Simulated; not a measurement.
# La₂FeSe₂O₂: which moments are parallel?

La₂FeSe₂O₂, monoclinic, space group C2/m (No. 12). Collinear spins, LDA. Red arrows stand for moments up, blue ones for moments down; the arrows' direction in space is only a way to draw them. Other atoms are drawn small. Thin lines mark a cell that repeats in the calculation.

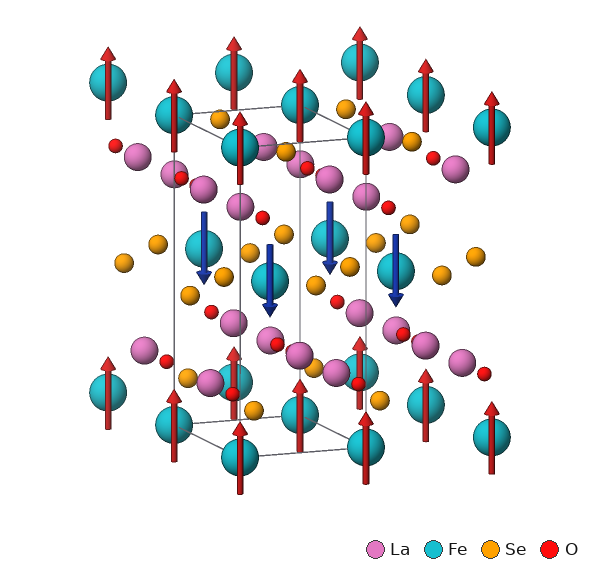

The Fe atoms carry 2.99 μB each, as the program attributes them to the atoms. Counted once each, as many moments point up as down, so the order is antiferromagnetic; the picture shows some atoms more than once. Seen from any one Fe atom, both Fe at 3.98 Å are parallel; all four Fe at 6.02 Å are antiparallel; all four Fe at 6.73 Å are antiparallel. Without a Hubbard U, LDA tends to make the moments of such a compound too small and may leave it a metal where the real one insulates. One run doesn't tell whether another order has a lower energy.

Run time: 61 s on 4 threads of Intel Xeon Platinum 8488C (Sapphire Rapids), shared host (SCF, LDA, spin-polarised, La2FeSe2O2, 14 atoms, k-mesh 4×8×6, cutoff 420 eV).
